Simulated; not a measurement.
**SrMg: energies, forces and stress near the listed structure**

A set of self-consistent runs on SrMg under swapped elements, distortions that keep the symmetry, to map its energy surface near the listed cell.

Computed with an electronic-structure code (DFT PBE, scalar-relativistic, plane waves, PAW, unless a step's input says otherwise).

1 further run of the same task is left out (it didn't finish).

## Step 1: The structure to begin with

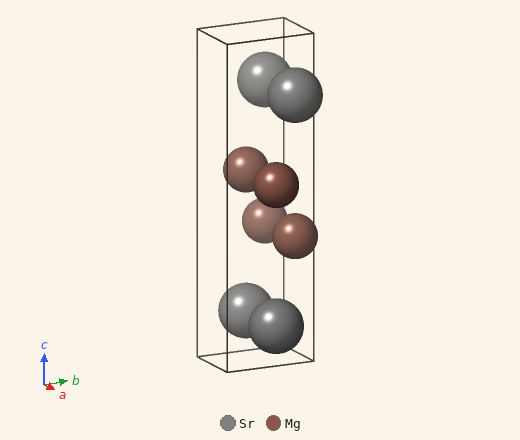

The starting structure, seen slightly off an axis (strontium grey, magnesium brown). 2×1×1 cells are drawn.

As a file:

```xyz
4
Lattice="4.0702 0.0000 0.0000 -2.0351 3.5249 0.0000 0.0000 0.0000 11.1099" Properties=species:S:1:pos:R:3 pbc="T T T"
Sr    2.0351    1.1750    1.7928
Sr    0.0000    2.3499    9.3171
Mg    0.0000    2.3499    4.5384
Mg    2.0351    1.1750    6.5715
```

The structure comes from the Materials Project (structure only).

## Step 2: Substitution of an element, cell strained: Sr → Ca, first probe

The change: Ca takes all sites of Sr, and lengths are scaled by 0.966 as a first guess of the size; strain xx, yy, zz, yz, xz, xy = -2.3, -2.3, -2.3, +0.0, +0.0, +0.0 %.

input.yaml reads:

```yaml
crystal:
  lattice:
    - [3.840981375, 0.0, 0.0]
    - [-1.9204906876, 3.3263874463, 0.0]
    - [0.0, 0.0, 10.4842705767]
  atoms:
    - { symbol: Ca, position: [0.66666667, 0.33333333, 0.161368] }
    - { symbol: Ca, position: [0.33333333, 0.66666667, 0.838632] }
    - { symbol: Mg, position: [0.33333333, 0.66666667, 0.408498] }
    - { symbol: Mg, position: [0.66666667, 0.33333333, 0.591502] }
basis:
  ecutwfc: 420
kpoints:
  mp_grid: { grid: [6, 6, 2] }
hamiltonian:
  xc: pbe
scf:
  occupations: { method: gaussian, width: 0.1 }
output:
  forces: true
  stress: true
  eigenvalues: true
```

The run is started by

```
$ dft run input.yaml --threads 1 --pin off --max-ram 1331MiB --backend cpu --events-out ev --progress --plain --runs-dir out
```

The program printed (excerpt; [...] marks lines left out):

```text
Warning: RAYON_NUM_THREADS=1 ignored (pool sized by the plan → 1); use --threads N
[...]
Pseudopotentials: kind: paw
Pseudopotential: Ca, paw, valence charge 10, recommended cutoff 420 eV (normal), Ca.paw
Pseudopotential: Mg, paw, valence charge 10, recommended cutoff 420 eV (normal), Mg.paw
Functional definition: PBE
[...]
Crystal: 4 atoms, lattice volume = 133.953 Å³
Basis set: ecut = 420 eV, 2603 PW (Γ), exchange–correlation on 54×54×144 points (8 copies of the dense FFT grid, shifted against one another)
Bands: 24, of which v1, the nominal top of the filled ones, is band 20 counted from 1 (19 counted from 0)
Symmetry: 12 space group operations
Space group: P-3m1 (ITA 164), of the structure as read, at distance tolerance 5.1e-5 Å
k-points: 14 of 72
[...]
SCF iter   1: F=—  HF=-7480.923341 eV  |F-HF|=—  |Δ(HF+E_count)|=         —  Δρ=1.68e-3  dr2=1.65e-2  ethr=1.77e-3  ⟨swp⟩=7.9  Hψ=1798  notcnv=0
[...]
SCF iter   8: F=-7480.920843 eV  HF=-7480.920844 eV  |F-HF|=6.11e-8  |Δ(HF+E_count)|=   8.91e-8  Δρ=3.54e-6  dr2=6.20e-8  ethr=2.50e-10  ⟨swp⟩=3.3  Hψ=1295  notcnv=0
[...]
SCF converged after 8 iterations
Free energy (F): -7480.920843 eV
[...]
E sigma→0 (E₀):  -7480.906697 eV
Entropy (-TS):   -0.028292 eV (-7.073 meV/atom)
Fermi energy:    4.947267 eV
[...]
--- Forces (eV/Å), atoms counted from 1 ---
  atom   1  Ca    -0.00000000     0.00000000    -0.28098505
  atom   2  Ca     0.00000000    -0.00000000     0.28098505
  atom   3  Mg    -0.00000000     0.00000000    -0.41851685
  atom   4  Mg     0.00000000    -0.00000000     0.41851685
[...]
--- Stress (GPa, compression-positive) ---
        0.279866       0.000000      -0.000000
        0.000000       0.279866       0.000000
       -0.000000       0.000000       0.875578
  P = ⅓ Tr σ = 0.4784 GPa (4.784 kbar)
--- Band table (eV; the first three rows and the last of 14) ---
  k-point 0: bands = ["-71.1338", "-71.1291", "-37.8950", "-37.8950", "-37.8949", "-37.8814", "-37.8814", "-37.8716", "-36.9835", "-36.9793", "-17.9993", "-17.9483", "-17.9192", "-17.9192", "-17.9136", "-17.9136", "-0.6556", "1.3928", "1.7165", "4.7090", "5.2138", "7.0898", "7.3288", "7.3288"]
[...]
```

Run time: 1.7 s. Hardware: 1 thread of an x86-64 CPU, shared host; peak memory 0.41 GiB.

## Step 3: One element swapped, cell strained: Sr → Ca

input.yaml: that of step 2 with these lines changed.

```diff
@@ -13,3 +13,3 @@
 kpoints:
-  mp_grid: { grid: [6, 6, 2] }
+  mp_grid: { grid: [12, 12, 4] }
 hamiltonian:
@@ -22 +22,5 @@
   eigenvalues: true
+  write_density: true
+  write_potential: true
+  elf: true
+  volumetric_format: npy
```

The run is started by

```
$ dft run input.yaml --threads 1 --pin off --max-ram 1331MiB --backend cpu --events-out ev --progress --plain --runs-dir out
```

The program printed (excerpt; [...] marks lines left out):

```text
Warning: RAYON_NUM_THREADS=1 ignored (pool sized by the plan → 1); use --threads N
[...]
Pseudopotentials: kind: paw
Pseudopotential: Ca, paw, valence charge 10, recommended cutoff 420 eV (normal), Ca.paw
Pseudopotential: Mg, paw, valence charge 10, recommended cutoff 420 eV (normal), Mg.paw
Functional definition: PBE
[...]
Crystal: 4 atoms, lattice volume = 133.953 Å³
Basis set: ecut = 420 eV, 2603 PW (Γ), exchange–correlation on 54×54×144 points (8 copies of the dense FFT grid, shifted against one another)
Bands: 24, of which v1, the nominal top of the filled ones, is band 20 counted from 1 (19 counted from 0)
Symmetry: 12 space group operations
Space group: P-3m1 (ITA 164), of the structure as read, at distance tolerance 5.1e-5 Å
k-points: 69 of 576
[...]
SCF iter   1: F=—  HF=-7480.878005 eV  |F-HF|=—  |Δ(HF+E_count)|=         —  Δρ=1.03e-3  dr2=3.04e-3  ethr=1.77e-3  ⟨swp⟩=7.7  Hψ=8867  notcnv=0
[...]
SCF iter   8: F=-7480.878282 eV  HF=-7480.878282 eV  |F-HF|=4.16e-8  |Δ(HF+E_count)|=   4.50e-8  Δρ=2.41e-6  dr2=4.51e-8  ethr=2.50e-10  ⟨swp⟩=9.1  Hψ=10287  notcnv=0
[...]
SCF converged after 8 iterations
Free energy (F): -7480.878282 eV
[...]
E sigma→0 (E₀):  -7480.868619 eV
Entropy (-TS):   -0.019325 eV (-4.831 meV/atom)
Fermi energy:    4.894685 eV
[...]
--- Forces (eV/Å), atoms counted from 1 ---
  atom   1  Ca    -0.00000000     0.00000000    -0.21773453
  atom   2  Ca     0.00000000    -0.00000000     0.21773453
  atom   3  Mg    -0.00000000     0.00000000    -0.47740020
  atom   4  Mg     0.00000000    -0.00000000     0.47740020
[...]
--- Stress (GPa, compression-positive) ---
        0.124514       0.000000      -0.000000
        0.000000       0.124514       0.000000
       -0.000000       0.000000       1.513741
  P = ⅓ Tr σ = 0.5876 GPa (5.876 kbar)
--- Band table (eV; the first three rows and the last of 69) ---
[... band rows left out ...]
[...]
```

It took 7.6 s on 1 thread of an x86-64 CPU, shared host; peak memory 0.5 GiB.

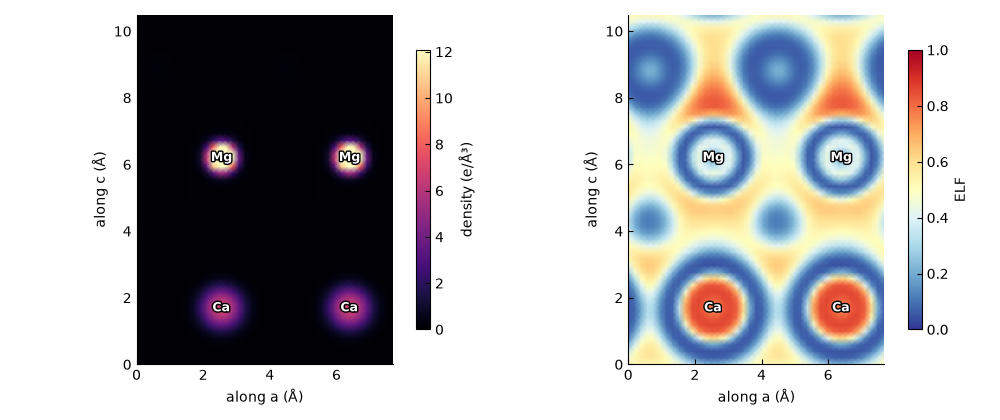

Density (left) and ELF (right) in a lattice plane of the grid's cell (edges 3.84 and 10.48 Å, at 0.333 of the third edge), which holds Ca and Mg. Only atoms in the plane are labelled; the density scale stops at 12.08 e/Å³. Both are smooth fields of the valence electrons: close to the nuclei they are not physical.

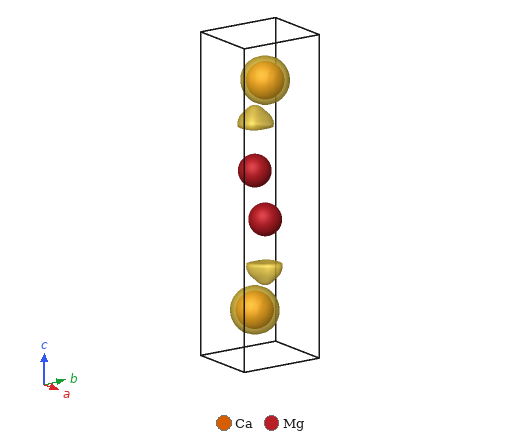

Surface of ELF = 0.77, drawn in one cell.

The highest ELF values outside the cores: 0.83 between the atoms, 1.7 Å from Mg.

## Step 4: Changing settings: mp_grid.grid [10, 10, 3]

input.yaml: that of step 3 with these lines changed.

```diff
@@ -13,3 +13,3 @@
 kpoints:
-  mp_grid: { grid: [12, 12, 4] }
+  mp_grid: { grid: [10, 10, 3] }
 hamiltonian:
@@ -20,7 +20,3 @@
   forces: true
+  eigenvalues: true
   stress: true
-  eigenvalues: true
-  write_density: true
-  write_potential: true
-  elf: true
-  volumetric_format: npy
```

The run is started by

```
$ dft run input.yaml --threads 1 --pin off --max-ram 1331MiB --backend cpu --events-out ev --progress --plain --runs-dir out
```

The program printed (excerpt; [...] marks lines left out):

```text
Warning: RAYON_NUM_THREADS=1 ignored (pool sized by the plan → 1); use --threads N
[...]
Pseudopotentials: kind: paw
Pseudopotential: Ca, paw, valence charge 10, recommended cutoff 420 eV (normal), Ca.paw
Pseudopotential: Mg, paw, valence charge 10, recommended cutoff 420 eV (normal), Mg.paw
Functional definition: PBE
[...]
Crystal: 4 atoms, lattice volume = 133.953 Å³
Basis set: ecut = 420 eV, 2603 PW (Γ), exchange–correlation on 54×54×144 points (8 copies of the dense FFT grid, shifted against one another)
Bands: 24, of which v1, the nominal top of the filled ones, is band 20 counted from 1 (19 counted from 0)
Symmetry: 12 space group operations
Space group: P-3m1 (ITA 164), of the structure as read, at distance tolerance 5.1e-5 Å
k-points: 36 of 300
[...]
SCF iter   1: F=—  HF=-7480.895518 eV  |F-HF|=—  |Δ(HF+E_count)|=         —  Δρ=1.17e-3  dr2=1.02e-2  ethr=1.77e-3  ⟨swp⟩=7.8  Hψ=4664  notcnv=0
[...]
SCF iter   7: F=-7480.895752 eV  HF=-7480.895752 eV  |F-HF|=1.76e-8  |Δ(HF+E_count)|=   2.96e-8  Δρ=2.08e-6  dr2=2.06e-8  ethr=2.50e-10  ⟨swp⟩=5.2  Hψ=3382  notcnv=0
[...]
SCF converged after 7 iterations
Free energy (F): -7480.895752 eV
[...]
E sigma→0 (E₀):  -7480.884922 eV
Entropy (-TS):   -0.021659 eV (-5.415 meV/atom)
Fermi energy:    4.866992 eV
[...]
--- Forces (eV/Å), atoms counted from 1 ---
  atom   1  Ca    -0.00000000     0.00000000    -0.18734896
  atom   2  Ca     0.00000000    -0.00000000     0.18734896
  atom   3  Mg    -0.00000000     0.00000000    -0.46744537
  atom   4  Mg     0.00000000    -0.00000000     0.46744537
[...]
--- Stress (GPa, compression-positive) ---
        0.207706       0.000000      -0.000000
        0.000000       0.207706       0.000000
       -0.000000       0.000000       1.227495
  P = ⅓ Tr σ = 0.5476 GPa (5.476 kbar)
--- Band table (eV; the first three rows and the last of 36) ---
[... band rows left out ...]
[...]
```

It took 2.8 s on 1 thread of an x86-64 CPU, shared host; peak memory 0.45 GiB.

```
    run     ending  energy change  pressure (GPa)  gap (eV)  force (eV/Å)  cycles   time
 step 3  converged              0             0.6      0.00          0.48       8  7.6 s
variant  converged  -4.4 meV/atom             0.5      0.00          0.47       7  2.8 s
```

Changing the k-point mesh moves the energy by -4.4 meV/atom. Sampling errors of the energy have no fixed sign. The variant is not converged in its settings.

## Step 5: A change within the space group

What differs from the listed cell: strain xx, yy, zz, yz, xz, xy = +7.9, +7.9, -1.1, +0.0, +0.0, +0.0 %; atoms moved by 0.10 Å root mean square, at most 0.12 Å.

input.yaml reads:

```yaml
crystal:
  lattice:
    - [4.3914429297, 0.0, 0.0]
    - [-2.1957214649, 3.8031011364, 0.0]
    - [0.0, 0.0, 10.9869094513]
  atoms:
    - { symbol: Sr, position: [0.66666667, 0.33333333, 0.1720509927] }
    - { symbol: Sr, position: [0.33333333, 0.66666667, 0.8279490073] }
    - { symbol: Mg, position: [0.33333333, 0.66666667, 0.4015763596] }
    - { symbol: Mg, position: [0.66666667, 0.33333333, 0.5984236404] }
basis:
  ecutwfc: 420
kpoints:
  mp_grid: { grid: [12, 12, 4] }
hamiltonian:
  xc: pbe
scf:
  occupations: { method: gaussian, width: 0.1 }
output:
  forces: true
  stress: true
  eigenvalues: true
```

The run is started by

```
$ dft run input.yaml --threads 1 --pin off --max-ram 1331MiB --backend cpu --events-out ev --progress --plain --runs-dir out
```

The program printed (excerpt; [...] marks lines left out):

```text
Warning: RAYON_NUM_THREADS=1 ignored (pool sized by the plan → 1); use --threads N
[...]
Pseudopotentials: kind: paw
Pseudopotential: Sr, paw, valence charge 10, recommended cutoff 420 eV (normal), Sr.paw
Pseudopotential: Mg, paw, valence charge 10, recommended cutoff 420 eV (normal), Mg.paw
Functional definition: PBE
[...]
Crystal: 4 atoms, lattice volume = 183.493 Å³
Basis set: ecut = 420 eV, 3643 PW (Γ), exchange–correlation on 60×60×150 points (8 copies of the dense FFT grid, shifted against one another)
Bands: 24, of which v1, the nominal top of the filled ones, is band 20 counted from 1 (19 counted from 0)
Symmetry: 12 space group operations
Space group: P-3m1 (ITA 164), of the structure as read, at distance tolerance 5.7e-5 Å
k-points: 69 of 576
[...]
SCF iter   1: F=—  HF=-10935.290301 eV  |F-HF|=—  |Δ(HF+E_count)|=         —  Δρ=1.43e-3  dr2=3.45e-2  ethr=1.77e-3  ⟨swp⟩=8.0  Hψ=8897  notcnv=0
[...]
SCF iter   8: F=-10935.288468 eV  HF=-10935.288468 eV  |F-HF|=4.35e-9  |Δ(HF+E_count)|=   1.58e-8  Δρ=1.28e-6  dr2=8.03e-9  ethr=2.50e-10  ⟨swp⟩=6.9  Hψ=7670  notcnv=0
[...]
SCF converged after 8 iterations
Free energy (F): -10935.288468 eV
[...]
E sigma→0 (E₀):  -10935.273307 eV
Entropy (-TS):   -0.030322 eV (-7.581 meV/atom)
Fermi energy:    3.946053 eV
[...]
--- Forces (eV/Å), atoms counted from 1 ---
  atom   1  Sr    -0.00000000    -0.00000000    -0.18635196
  atom   2  Sr     0.00000000     0.00000000     0.18635196
  atom   3  Mg    -0.00000000    -0.00000000     0.39422067
  atom   4  Mg     0.00000000     0.00000000    -0.39422067
[...]
--- Stress (GPa, compression-positive) ---
       -1.440346       0.000000      -0.000000
        0.000000      -1.440346      -0.000000
       -0.000000      -0.000000      -0.771465
  P = ⅓ Tr σ = -1.2174 GPa (-12.174 kbar)
--- Band table (eV; the first three rows and the last of 69) ---
[... band rows left out ...]
[...]
```

It took 7.9 s on 1 thread of an x86-64 CPU, shared host; peak memory 0.57 GiB.

## Step 6: A change within the space group

What differs from the listed cell: strain xx, yy, zz, yz, xz, xy = -3.7, -3.7, -0.7, +0.0, +0.0, +0.0 %; atoms moved by 0.06 Å root mean square, at most 0.08 Å.

input.yaml reads:

```yaml
crystal:
  lattice:
    - [3.9186504309, 0.0, 0.0]
    - [-1.9593252155, 3.3936508217, 0.0]
    - [0.0, 0.0, 11.0295714519]
  atoms:
    - { symbol: Sr, position: [0.66666667, 0.33333333, 0.168995387] }
    - { symbol: Sr, position: [0.33333333, 0.66666667, 0.831004613] }
    - { symbol: Mg, position: [0.33333333, 0.66666667, 0.408892621] }
    - { symbol: Mg, position: [0.66666667, 0.33333333, 0.591107379] }
basis:
  ecutwfc: 420
kpoints:
  mp_grid: { grid: [12, 12, 4] }
hamiltonian:
  xc: pbe
scf:
  occupations: { method: gaussian, width: 0.1 }
output:
  forces: true
  stress: true
  eigenvalues: true
```

The run is started by

```
$ dft run input.yaml --threads 1 --pin off --max-ram 1331MiB --backend cpu --events-out ev --progress --plain --runs-dir out
```

The program printed (excerpt; [...] marks lines left out):

```text
Warning: RAYON_NUM_THREADS=1 ignored (pool sized by the plan → 1); use --threads N
[...]
Pseudopotentials: kind: paw
Pseudopotential: Sr, paw, valence charge 10, recommended cutoff 420 eV (normal), Sr.paw
Pseudopotential: Mg, paw, valence charge 10, recommended cutoff 420 eV (normal), Mg.paw
Functional definition: PBE
[...]
Crystal: 4 atoms, lattice volume = 146.677 Å³
Basis set: ecut = 420 eV, 2905 PW (Γ), exchange–correlation on 54×54×150 points (8 copies of the dense FFT grid, shifted against one another)
Bands: 24, of which v1, the nominal top of the filled ones, is band 20 counted from 1 (19 counted from 0)
Symmetry: 12 space group operations
Space group: P-3m1 (ITA 164), of the structure as read, at distance tolerance 5.3e-5 Å
k-points: 69 of 576
[...]
SCF iter   1: F=—  HF=-10935.392518 eV  |F-HF|=—  |Δ(HF+E_count)|=         —  Δρ=1.97e-3  dr2=8.67e-2  ethr=1.77e-3  ⟨swp⟩=7.9  Hψ=8696  notcnv=0
[...]
SCF iter   8: F=-10935.387827 eV  HF=-10935.387827 eV  |F-HF|=1.35e-9  |Δ(HF+E_count)|=   4.29e-8  Δρ=1.19e-6  dr2=3.20e-9  ethr=2.50e-10  ⟨swp⟩=6.1  Hψ=7965  notcnv=0
[...]
SCF converged after 8 iterations
Free energy (F): -10935.387827 eV
[...]
E sigma→0 (E₀):  -10935.377306 eV
Entropy (-TS):   -0.021042 eV (-5.260 meV/atom)
Fermi energy:    5.506524 eV
[...]
--- Forces (eV/Å), atoms counted from 1 ---
  atom   1  Sr    -0.00000000    -0.00000000    -0.34737089
  atom   2  Sr     0.00000000     0.00000000     0.34737089
  atom   3  Mg    -0.00000000    -0.00000000    -0.03943279
  atom   4  Mg     0.00000000     0.00000000     0.03943279
[...]
--- Stress (GPa, compression-positive) ---
        1.682651      -0.000000       0.000000
       -0.000000       1.682651      -0.000000
        0.000000      -0.000000       2.012717
  P = ⅓ Tr σ = 1.7927 GPa (17.927 kbar)
--- Band table (eV; the first three rows and the last of 69) ---
[... band rows left out ...]
[...]
```

Run time: 6.4 s. Hardware: 1 thread of an x86-64 CPU, shared host; peak memory 0.53 GiB.

## Step 7: Changed: mp_grid.grid [4, 4, 1], dr2_threshold 1.0e-08

input.yaml: that of step 6 with these lines changed.

```diff
@@ -13,3 +13,3 @@
 kpoints:
-  mp_grid: { grid: [12, 12, 4] }
+  mp_grid: { grid: [4, 4, 1] }
 hamiltonian:
@@ -18,5 +18,6 @@
   occupations: { method: gaussian, width: 0.1 }
+  convergence: { dr2_threshold: 1.0e-08 }
 output:
   forces: true
+  eigenvalues: true
   stress: true
-  eigenvalues: true
```

The run is started by

```
$ dft run input.yaml --threads 1 --pin off --max-ram 1331MiB --backend cpu --events-out ev --progress --plain --runs-dir out
```

The program printed (excerpt; [...] marks lines left out):

```text
Warning: output.stress: scf.convergence.dr2_threshold = 1e-8 eV is looser than the 4e-10 eV advised for a printed stress (1e-10 eV for each atom of the cell: 4). What an SCF threshold leaves in a stress goes as its square root, and in the free energy as the threshold itself, and one [...]
Warning: RAYON_NUM_THREADS=1 ignored (pool sized by the plan → 1); use --threads N
[...]
Pseudopotentials: kind: paw
Pseudopotential: Sr, paw, valence charge 10, recommended cutoff 420 eV (normal), Sr.paw
Pseudopotential: Mg, paw, valence charge 10, recommended cutoff 420 eV (normal), Mg.paw
Functional definition: PBE
[...]
Crystal: 4 atoms, lattice volume = 146.677 Å³
Basis set: ecut = 420 eV, 2905 PW (Γ), exchange–correlation on 54×54×150 points (8 copies of the dense FFT grid, shifted against one another)
Bands: 24, of which v1, the nominal top of the filled ones, is band 20 counted from 1 (19 counted from 0)
Symmetry: 12 space group operations
Space group: P-3m1 (ITA 164), of the structure as read, at distance tolerance 5.3e-5 Å
k-points: 4 of 16
[...]
SCF iter   1: F=—  HF=-10935.215475 eV  |F-HF|=—  |Δ(HF+E_count)|=         —  Δρ=3.61e-3  dr2=2.65e-1  ethr=1.77e-3  ⟨swp⟩=8.2  Hψ=511  notcnv=0
[...]
SCF iter   8: F=-10935.194455 eV  HF=-10935.194455 eV  |F-HF|=2.76e-10  |Δ(HF+E_count)|=   1.19e-8  Δρ=9.50e-7  dr2=2.12e-9  ethr=2.50e-11  ⟨swp⟩=6.5  Hψ=455  notcnv=0
[...]
SCF converged after 8 iterations
Free energy (F): -10935.194455 eV
[...]
E sigma→0 (E₀):  -10935.183026 eV
Entropy (-TS):   -0.022857 eV (-5.714 meV/atom)
Fermi energy:    5.611663 eV
[...]
--- Forces (eV/Å), atoms counted from 1 ---
  atom   1  Sr    -0.00000000    -0.00000000    -0.31129551
  atom   2  Sr     0.00000000     0.00000000     0.31129551
  atom   3  Mg    -0.00000000    -0.00000000     0.04088485
  atom   4  Mg     0.00000000     0.00000000    -0.04088485
[...]
--- Stress (GPa, compression-positive) ---
        3.183740      -0.000000       0.000000
       -0.000000       3.183740      -0.000000
        0.000000      -0.000000      -0.767980
  P = ⅓ Tr σ = 1.8665 GPa (18.665 kbar)
--- Band table (eV) ---
[... band rows left out ...]
[...]
```

It took 0.81 s on 1 thread of an x86-64 CPU, shared host; peak memory 0.37 GiB.

```
    run     ending   energy change  pressure (GPa)  gap (eV)  force (eV/Å)  cycles    time
 step 6  converged               0             1.8      0.00          0.35       8   6.4 s
variant  converged  +48.3 meV/atom             1.9      0.00          0.31       8  0.81 s
```

Changing the k-point mesh and convergence setting moves the energy by +48.3 meV/atom, and the largest force goes from 0.35 to 0.31 eV/Å. The energy is not variational in the mesh, so the sign tells nothing. Of the settings changed, the mesh is the one that moves energies this far. Cost: 0.81 s against 6.4 s. These settings are too coarse to quote as the system's properties.

(Continued in part 2 of 2.)
